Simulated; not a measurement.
# The cluster Ca₂H₂O₃: geometry, orbitals and charge

What does the cluster Ca₂H₂O₃ look like as a singlet, and where do its frontier electrons sit?

Program: an electronic-structure code, Gaussian basis. Level of theory: RKS PBE0-D4/def2-TZVP. These are calculated values, not measurements.

Plan: a search for the lowest solution at PBE0-D4/def2-SVP; a single point at PBE0-D4/def2-TZVP.

1 further run of the same task is left out (set aside as unsound or not needed). Runs told in other sessions of the task aren't counted.

## Step 1: The relaxed structure

The geometry is that of the singlet, from an earlier relaxation (B3LYP-D4/def2-SVP). At that level it is the lowest of the isomers that a small search found.

7 atoms, charge 0, spin multiplicity 1.

Atoms are counted from 1 here; the program's logs count them from 0.

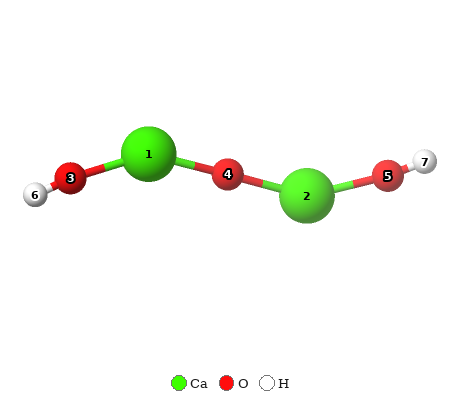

The structure; calcium green, oxygen red, hydrogen white; atoms are numbered from 1 in the order of the file.

Coordinates:

```
atom    x (Å)    y (Å)    z (Å)
 Ca1   0.4399  -1.9942   0.2813
 Ca2  -0.5983   1.9144  -0.4010
  O3   1.6903  -3.5514  -0.0966
  O4  -0.1023  -0.0482  -0.0704
  O5  -1.6220   3.5830   0.1448
  H6   2.3438  -4.2049  -0.3594
  H7  -2.1512   4.3014   0.5013
```

Bonds by kind at the end (by distance):

| bond | count | shortest (Å) | longest (Å) |
| --- | --- | --- | --- |
| Ca–O | 4 | 2.032 | 2.051 |
| H–O | 2 | 0.961 | 0.961 |

## Step 2: Searching for the lowest solution, PBE0-D4/def2-SVP

start.molden holds the orbitals of an earlier run on this state, given as this run's starting guess.

in.yaml reads:

```yaml
crystal:
  periodic: [false, false, false]
  atoms:
    - {symbol: Ca, position_ang: [0.439894, -1.994243, 0.281295]}
    - {symbol: Ca, position_ang: [-0.598344, 1.914402, -0.400953]}
    - {symbol: O, position_ang: [1.690266, -3.551413, -0.096607]}
    - {symbol: O, position_ang: [-0.102325, -0.048211, -0.070389]}
    - {symbol: O, position_ang: [-1.622033, 3.583026, 0.144809]}
    - {symbol: H, position_ang: [2.343768, -4.204914, -0.359400]}
    - {symbol: H, position_ang: [-2.151236, 4.301352, 0.501255]}
basis:
  gaussian: {orbitals: def2-SVP, initial_orbitals: start.molden}
hamiltonian: {xc: pbe0, dispersion: d4}
output: {orbitals: {seedname: orbitals}}
```

Run with:

```console
$ dft run in.yaml --threads 4 --pin off --events-out ev --progress --plain --max-ram 3916MiB
```

What it wrote:

```text
Functional definition: PBE0
  name "PBE0"
  cite "Adamo & Barone, J. Chem. Phys. 110, 6158 (1999) doi:10.1063/1.478522"
  cite "Perdew, Burke & Ernzerhof, Phys. Rev. Lett. 77, 3865 (1996) doi:10.1103/PhysRevLett.77.3865"
  parent pbe
  parameter a = 0.25
  parameter kappa = 0.804
  parameter beta = 0.06672455060314922
  exchange = (1 - a)*pbe_x(kappa = kappa, mu = beta*pi^2/3) + a*exact_x
  correlation = pbe_c(beta = beta)
1036 factors; integrals over basis functions are off by at most 5.5e-4 eV
mean field evaluation 1: about -42967.2133 eV, gradient 1.3e2 eV
mean field evaluation 2: about -42998.4053 eV, gradient 4.6e1 eV
mean field evaluation 4: about -43028.8425 eV, gradient 8.2e0 eV
mean field evaluation 8: about -43029.3957 eV, gradient 2.7e-2 eV
mean field evaluation 16: about -43029.0416 eV, gradient 9.0e-1 eV
mean field -43029.39573253 eV, -1581.3011267985 hartree, gradient 5.0e-5 eV, S^2 0.000000; 1 other end points of the search recorded, 0 dependent functions left out
reference -43029.39581207 eV, -1581.3011297215 hartree; 33, 33 occupied and 67, 67 virtual orbitals, 1036 factors
Total energy: -43029.49351047 eV, -1581.3047200715 hartree
```

Run time: 1.8 s. Hardware: 4 threads of Arm Neoverse V2, shared host.

From the report: HOMO -5.92 eV, LUMO -1.10 eV.

## Step 3: Single point, PBE0-D4/def2-TZVP

Changes to in.yaml since step 2:

```diff
@@ -11,4 +11,5 @@
 basis:
-  gaussian: {orbitals: def2-SVP, initial_orbitals: start.molden}
+  gaussian: {orbitals: def2-TZVP, initial_orbitals: start.molden}
 hamiltonian: {xc: pbe0, dispersion: d4}
+scf: {omitted_lower_state_checks: [starts]}
 output: {orbitals: {seedname: orbitals}}
```

The command is unchanged.

What it wrote:

```text
Functional definition: PBE0
  name "PBE0"
  cite "Adamo & Barone, J. Chem. Phys. 110, 6158 (1999) doi:10.1063/1.478522"
  cite "Perdew, Burke & Ernzerhof, Phys. Rev. Lett. 77, 3865 (1996) doi:10.1103/PhysRevLett.77.3865"
  parent pbe
  parameter a = 0.25
  parameter kappa = 0.804
  parameter beta = 0.06672455060314922
  exchange = (1 - a)*pbe_x(kappa = kappa, mu = beta*pi^2/3) + a*exact_x
  correlation = pbe_c(beta = beta)
these checks for a lower state are left out or cut short: starts
1339 factors; their error is unknown
mean field evaluation 1: about -43037.6851 eV, gradient 1.6e2 eV
mean field evaluation 2: about -43041.2162 eV, gradient 4.2e0 eV
mean field evaluation 4: about -43041.3855 eV, gradient 2.4e-1 eV
mean field evaluation 8: about -43041.3856 eV, gradient 2.5e-5 eV
mean field -43041.38563950 eV, -1581.7417477525 hartree, gradient 2.5e-5 eV, S^2 0.000000; 0 other end points of the search recorded, 0 dependent functions left out
reference -43041.38569692 eV, -1581.7417498628 hartree; 33, 33 occupied and 144, 144 virtual orbitals, 1339 factors
Total energy: -43041.48339532 eV, -1581.7453402128 hartree
Checks for a lower state left out: starts
```

Wall time 2.1 s (4 threads of Arm Neoverse V2, shared host).

HOMO -6.08 eV, LUMO -1.16 eV.

Mulliken charges, from this run's orbitals:

| atom | value (e) |
| --- | --- |
| Ca1 | 1.23 |
| Ca2 | 1.23 |
| O3 | -0.93 |
| O4 | -1.15 |
| O5 | -0.93 |
| H6 | 0.28 |
| H7 | 0.28 |

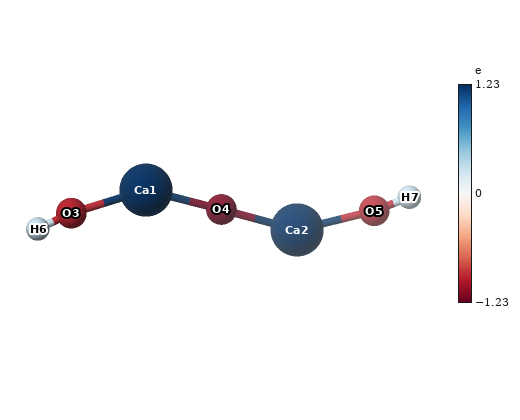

Mulliken charges, from this run's orbitals, as colours on the atoms.

Largest Mayer bond orders: O3–H6 0.92; O5–H7 0.92; Ca1–O4 0.71; Ca2–O4 0.71; Ca1–O3 0.62; Ca2–O5 0.62.

## Step 4: Outcome

| quantity | value |
| --- | --- |
| point group | C2 |
| commonest bond, hydrogen aside | Ca–O, 4 of mean length 2.042 Å |
| HOMO, LUMO at PBE0-D4/def2-TZVP | -6.08, -1.16 eV |

**Reading.** No usable vibrations, so a minimum isn't proven. Whether this spin is the lowest isn't tested here. The point group is read from a loosely relaxed geometry; soft torsions can leave it below the true symmetry.
